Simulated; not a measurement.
# BClH₆Si₂: one molecule under many settings, part 2 of 2

Gaussian basis; the settings change from run to run.

## Step 7: SPW92/STO-3G

Set apart from the defaults: coordinates scaled by 1.25, a grid of angular degree 11, a point charge of 0.50 e beside it, relativity set to none.

File in.yaml:

```yaml
crystal:
  periodic: [false, false, false]
  atoms:
    - {symbol: B, position_ang: [-1.577947, 1.135220, -0.182992]}
    - {symbol: Si, position_ang: [0.852484, 0.896113, -0.870203]}
    - {symbol: Si, position_ang: [0.926324, -1.533420, 0.720883]}
    - {symbol: Cl, position_ang: [-1.747439, -1.511872, 0.857539]}
    - {symbol: H, position_ang: [-2.665101, 1.043115, -1.202853]}
    - {symbol: H, position_ang: [-1.854376, 1.876219, 1.085814]}
    - {symbol: H, position_ang: [2.070839, 2.171743, -0.279903]}
    - {symbol: H, position_ang: [1.218514, 0.494629, -2.649857]}
    - {symbol: H, position_ang: [1.378051, -3.201345, 0.042718]}
    - {symbol: H, position_ang: [1.502526, -1.434276, 2.482727]}
basis:
  gaussian: {orbitals: STO-3G, final_grid: {core_spheres: 5, valence_spheres: 4, degree: 11}, point_charges: [{charge: 0.50, position_ang: [6.410, -0.229, 0.901]}]}
hamiltonian: {xc: {name: SPW92}, pseudopotentials: {relativity: none}}
output: {forces: true}
```

Command:

```bash
> dft run in.yaml --threads 2 --pin off --events-out ev --progress --plain --max-ram 4352MiB
```

The program printed (excerpt; [...] marks lines left out):

```text
Functional definition: SPW92
  name "SPW92"
  cite "Dirac, Proc. Camb. Phil. Soc. 26, 376 (1930) doi:10.1017/S0305004100016108"
  cite "Slater, Phys. Rev. 81, 385 (1951) doi:10.1103/PhysRev.81.385"
  cite "Perdew & Wang, Phys. Rev. B 45, 13244 (1992) doi:10.1103/PhysRevB.45.13244"
[...]
428 factors; integrals over basis functions are off by at most 5.9e-5 eV
[...]
mean field -28597.79481110 eV, -1050.9495750263 hartree, gradient 1.4e-5 eV, S^2 0.000000; 0 other end points of the search recorded, 0 dependent functions left out
[...]
reference -28597.79488404 eV, -1050.9495777070 hartree; 28, 28 occupied and 10, 10 virtual orbitals, 428 factors
Total energy: -28597.79488404 eV, -1050.9495777070 hartree
Atom 0 at    -1.577947     1.135220    -0.182992 Å, force    -1.299101     0.805883     0.333009 eV/Å
Atom 1 at     0.852484     0.896113    -0.870203 Å, force    -0.390853    -0.315506    -0.007157 eV/Å
Atom 2 at     0.926324    -1.533420     0.720883 Å, force    -0.518166    -0.648252     0.641060 eV/Å
Atom 3 at    -1.747439    -1.511872     0.857539 Å, force     3.408706     1.383411    -0.670376 eV/Å
Atom 4 at    -2.665101     1.043115    -1.202853 Å, force     3.694953     0.140755     3.223375 eV/Å
Atom 5 at    -1.854376     1.876219     1.085814 Å, force     1.072813    -2.531792    -4.088733 eV/Å
Atom 6 at     2.070839     2.171743    -0.279903 Å, force    -2.702659    -3.057281    -1.342362 eV/Å
Atom 7 at     1.218514     0.494629    -2.649857 Å, force    -0.738187     0.883006     4.215556 eV/Å
Atom 8 at     1.378051    -3.201345     0.042718 Å, force    -1.117105     3.716759     1.653030 eV/Å
Atom 9 at     1.502526    -1.434276     2.482727 Å, force    -1.444473    -0.382523    -3.966210 eV/Å
Dipole moment:     0.763378     0.157371    -0.202622 e Å
```

Run time: 0.4 s. Hardware: 2 threads of Arm Neoverse V1, shared host.

Largest force 4.927 eV/Å, dipole 3.87 D.

## Step 8: rPW86-PBE/cc-pVTZ

Set apart from the defaults: multiplicity 3, finite nuclei, D3(BJ) dispersion.

File in.yaml:

```yaml
crystal:
  periodic: [false, false, false]
  atoms:
    - {symbol: B, position_ang: [-1.262358, 0.908176, -0.146394]}
    - {symbol: Si, position_ang: [0.681987, 0.716890, -0.696163]}
    - {symbol: Si, position_ang: [0.741059, -1.226736, 0.576706]}
    - {symbol: Cl, position_ang: [-1.397951, -1.209498, 0.686031]}
    - {symbol: H, position_ang: [-2.132081, 0.834492, -0.962282]}
    - {symbol: H, position_ang: [-1.483501, 1.500975, 0.868652]}
    - {symbol: H, position_ang: [1.656672, 1.737394, -0.223922]}
    - {symbol: H, position_ang: [0.974811, 0.395704, -2.119885]}
    - {symbol: H, position_ang: [1.102441, -2.561076, 0.034174]}
    - {symbol: H, position_ang: [1.202021, -1.147421, 1.986181]}
basis:
  gaussian: {orbitals: cc-pVTZ, nuclear_model: gaussian}
magnetization: {spin_polarized: true, initial_magnetization: 2}
hamiltonian: {xc: {name: rPW86-PBE}, dispersion: d3bj}
output: {forces: true}
```

The command is unchanged.

The program printed (excerpt; [...] marks lines left out):

```text
Functional definition: rPW86-PBE
  name "rPW86-PBE"
  cite "Murray, Lee & Langreth, J. Chem. Theory Comput. 5, 2754 (2009) doi:10.1021/ct900365q"
  cite "Perdew, Burke & Ernzerhof, Phys. Rev. Lett. 77, 3865 (1996) doi:10.1103/PhysRevLett.77.3865"
  parent pbe
[...]
1395 factors; their error is unknown
[...]
mean field -29078.08552414 eV, -1068.5999331779 hartree, gradient 1.2e-5 eV, S^2 2.007059; 6 other end points of the search recorded, 0 dependent functions left out
[...]
reference -29078.08565230 eV, -1068.5999378875 hartree; 29, 27 occupied and 187, 189 virtual orbitals, 1395 factors
Total energy: -29078.36598013 eV, -1068.6102397454 hartree
Atom 0 at    -1.262358     0.908176    -0.146394 Å, force    -0.892033     1.182992     0.107888 eV/Å
Atom 1 at     0.681987     0.716890    -0.696163 Å, force     0.243556     1.925004    -1.190960 eV/Å
Atom 2 at     0.741059    -1.226736     0.576706 Å, force    -0.205131    -1.096853     0.974735 eV/Å
Atom 3 at    -1.397951    -1.209498     0.686031 Å, force    -0.428576    -1.903108     0.833139 eV/Å
Atom 4 at    -2.132081     0.834492    -0.962282 Å, force     0.583292    -0.299962    -0.689918 eV/Å
Atom 5 at    -1.483501     1.500975     0.868652 Å, force     0.811165     0.103938     0.119437 eV/Å
Atom 6 at     1.656672     1.737394    -0.223922 Å, force     0.090341     0.004341     0.093835 eV/Å
Atom 7 at     0.974811     0.395704    -2.119885 Å, force    -0.075722    -0.020258    -0.077593 eV/Å
Atom 8 at     1.102441    -2.561076     0.034174 Å, force    -0.116991    -0.120244    -0.309977 eV/Å
Atom 9 at     1.202021    -1.147421     1.986181 Å, force    -0.009902     0.224149     0.139414 eV/Å
Dipole moment:     0.401438    -0.124244    -0.037088 e Å
```

It took 33 s on 2 threads of Arm Neoverse V1, shared host; peak memory 0.57 GiB.

Largest force 2.277 eV/Å, dipole 2.03 D, ⟨S²⟩ 2.007.

## Step 9: wB97/def2-mTZVP

Edit in.yaml of step 8 so:

```diff
@@ -14,5 +14,4 @@
 basis:
-  gaussian: {orbitals: cc-pVTZ, nuclear_model: gaussian}
-magnetization: {spin_polarized: true, initial_magnetization: 2}
-hamiltonian: {xc: {name: rPW86-PBE}, dispersion: d3bj}
+  gaussian: {orbitals: def2-mTZVP}
+hamiltonian: {xc: {name: wB97}}
 output: {forces: true}
```

Same command.

The program printed (excerpt; [...] marks lines left out):

```text
Functional definition: wB97
  name "wB97"
  cite "Chai & Head-Gordon, J. Chem. Phys. 128, 084106 (2008) doi:10.1063/1.2834918"
  cite "Becke, J. Chem. Phys. 107, 8554 (1997) doi:10.1063/1.475007"
[...]
  # The coefficients of nought are those of the uniform gas.
[...]
      + integral(e_c_pw_opposite_spin*poly(b97_u_opposite, 1, cos1, cos2, cos3, cos4))
1095 factors; their error is unknown
414 factors; integrals over basis functions are off by at most 9.3e-6 eV
[...]
mean field -29051.62794234 eV, -1067.6276349802 hartree, gradient 4.5e-5 eV, S^2 0.000000; 0 other end points of the search recorded, 0 dependent functions left out
[...]
reference -29051.62792930 eV, -1067.6276345010 hartree; 28, 28 occupied and 75, 75 virtual orbitals, 1095 factors
Total energy: -29051.62792930 eV, -1067.6276345010 hartree
Atom 0 at    -1.262358     0.908176    -0.146394 Å, force    -0.060003     0.306740    -0.138803 eV/Å
Atom 1 at     0.681987     0.716890    -0.696163 Å, force     0.092683    -0.015229    -0.015577 eV/Å
Atom 2 at     0.741059    -1.226736     0.576706 Å, force     0.088571    -0.136632     0.086916 eV/Å
Atom 3 at    -1.397951    -1.209498     0.686031 Å, force    -0.028868    -0.289626     0.119829 eV/Å
Atom 4 at    -2.132081     0.834492    -0.962282 Å, force     0.009222     0.036236     0.031903 eV/Å
Atom 5 at    -1.483501     1.500975     0.868652 Å, force    -0.006942    -0.001886    -0.032978 eV/Å
Atom 6 at     1.656672     1.737394    -0.223922 Å, force    -0.049145    -0.062694    -0.027100 eV/Å
Atom 7 at     0.974811     0.395704    -2.119885 Å, force    -0.010015     0.020370     0.075321 eV/Å
Atom 8 at     1.102441    -2.561076     0.034174 Å, force    -0.013228     0.135876     0.031444 eV/Å
Atom 9 at     1.202021    -1.147421     1.986181 Å, force    -0.022274     0.006845    -0.130957 eV/Å
Dipole moment:     0.432098    -0.177136     0.027530 e Å
```

Run time: 6.5 s. Hardware: 2 threads of Arm Neoverse V1, shared host.

Largest force 0.342 eV/Å, dipole 2.25 D.

## Step 10: r2SCANh/def2-TZVPP

This run has charge +1, multiplicity 2, atoms shaken by 0.03 Å, finite nuclei, D3(BJ) dispersion.

File in.yaml:

```yaml
crystal:
  periodic: [false, false, false]
  atoms:
    - {symbol: B, position_ang: [-1.243553, 0.935830, -0.165405]}
    - {symbol: Si, position_ang: [0.731676, 0.671659, -0.730293]}
    - {symbol: Si, position_ang: [0.732748, -1.194063, 0.587357]}
    - {symbol: Cl, position_ang: [-1.354502, -1.128534, 0.660083]}
    - {symbol: H, position_ang: [-2.130375, 0.799341, -0.944002]}
    - {symbol: H, position_ang: [-1.475691, 1.497024, 0.873307]}
    - {symbol: H, position_ang: [1.667855, 1.780632, -0.220344]}
    - {symbol: H, position_ang: [0.992797, 0.382491, -2.128314]}
    - {symbol: H, position_ang: [1.071394, -2.494483, -0.046834]}
    - {symbol: H, position_ang: [1.149907, -1.157834, 1.978224]}
basis:
  gaussian: {orbitals: def2-TZVPP, nuclear_model: gaussian}
total_charge: 1
magnetization: {spin_polarized: true, initial_magnetization: 1}
hamiltonian: {xc: {name: r2SCANh}, dispersion: d3bj}
output: {forces: true}
```

Same command.

The program printed (excerpt; [...] marks lines left out):

```text
Warning: the engine holds no damping parameters fitted to this dispersion correction and functional, so the run takes those fitted to r2scanh beside the three-body term, which d3bj leaves out (hamiltonian.dispersion, under Limitations)
Functional definition: r2SCANh
  name "r2SCANh"
  cite "Bursch, Neugebauer, Ehlert & Grimme, J. Chem. Phys. 156, 134105 (2022) doi:10.1063/5.0086040"
  cite "Furness, Kaplan, Ning, Perdew & Sun, J. Phys. Chem. Lett. 11, 8208 (2020) doi:10.1021/acs.jpclett.0c02405"
  cite "Furness, Kaplan, Ning, Perdew & Sun, J. Phys. Chem. Lett. 11, 9248 (2020) doi:10.1021/acs.jpclett.0c03077"
  parent r2scan
[...]
1393 factors; their error is unknown
[...]
mean field -29040.64631609 eV, -1067.2240676591 hartree, gradient 1.5e-5 eV, S^2 0.760490; 3 other end points of the search recorded, 0 dependent functions left out
[...]
reference -29040.64633231 eV, -1067.2240682554 hartree; 28, 27 occupied and 213, 214 virtual orbitals, 1393 factors
Total energy: -29040.73013499 eV, -1067.2271479469 hartree
Atom 0 at    -1.243553     0.935830    -0.165405 Å, force    -2.035510    -1.076013     1.803794 eV/Å
Atom 1 at     0.731676     0.671659    -0.730293 Å, force     2.355426     2.270430    -0.495361 eV/Å
Atom 2 at     0.732748    -1.194063     0.587357 Å, force    -0.714186    -1.356196     0.628530 eV/Å
Atom 3 at    -1.354502    -1.128534     0.660083 Å, force    -0.888963    -0.089479     0.103062 eV/Å
Atom 4 at    -2.130375     0.799341    -0.944002 Å, force     0.636601     0.014073    -0.942863 eV/Å
Atom 5 at    -1.475691     1.497024     0.873307 Å, force     0.995394     0.199576    -0.228856 eV/Å
Atom 6 at     1.667855     1.780632    -0.220344 Å, force    -0.711313    -0.609077    -0.380974 eV/Å
Atom 7 at     0.992797     0.382491    -2.128314 Å, force    -0.110296    -0.083128    -0.486880 eV/Å
Atom 8 at     1.071394    -2.494483    -0.046834 Å, force     0.118174     0.320347    -0.301686 eV/Å
Atom 9 at     1.149907    -1.157834     1.978224 Å, force     0.354672     0.409468     0.301235 eV/Å
Dipole moment:     0.400513     0.203778    -0.166609 e Å
```

It took 30 s on 2 threads of Arm Neoverse V1, shared host; peak memory 0.92 GiB.

Largest force 3.309 eV/Å, ⟨S²⟩ 0.760.

## Step 11: All runs side by side

| level | charge | multiplicity | geometry | functions | energy (eV) | time |
| --- | --- | --- | --- | --- | --- | --- |
| r2SCAN/6-31G* | 0 | 1 | shaken | 84 | -29047.620 | 9.5 s |
| PBEsol/def2-SVP | 0 | 1 | relaxed | 98 | -28975.517 | 1.4 s |
| B97/def2-TZVPP | 0 | 1 | relaxed | 241 | -29049.277 | 14 s |
| wB97/def2-TZVPD | 0 | 1 | relaxed | 223 | -29052.461 | 16 s |
| LC-wPBE/def2-SVPD | 0 | 3 | shaken | 143 | -29028.749 | 21 s |
| SPW92/STO-3G | 0 | 1 | scaled, point charge | 38 | -28597.795 | 0.4 s |
| rPW86-PBE/cc-pVTZ | 0 | 3 | relaxed | 216 | -29078.366 | 33 s |
| wB97/def2-mTZVP | 0 | 1 | relaxed | 103 | -29051.628 | 6.5 s |
| r2SCANh/def2-TZVPP | 1 | 2 | shaken | 241 | -29040.730 | 30 s |

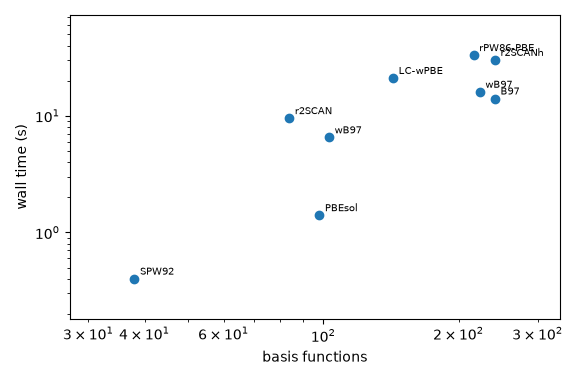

Wall time against the number of basis functions (shared host).

## Step 12: Results

What follows sums up all 2 parts.

| quantity | value |
| --- | --- |
| runs | 9 |
| quickest | SPW92/STO-3G, 0.4 s |
| slowest | rPW86-PBE/cc-pVTZ, 33 s |
| spread of total energies, same state and geometry | 76.9 eV |
| dipole, same state and geometry | 1.76 to 2.25 D |

In words: rPW86-PBE/cc-pVTZ took 83 times as long as SPW92/STO-3G. The jobs differ in tasks and options as well as level. Total energies at one charge and spin differ by 77 eV between levels, so only differences within one level mean anything. At the PBE0-D4/def2-TZVP geometry and in the same state, runs without warnings or point charges leave forces up to 0.62 eV/Å (PBEsol/def2-SVP). At that geometry and state the dipole changes by 28 % between the lowest and highest value.
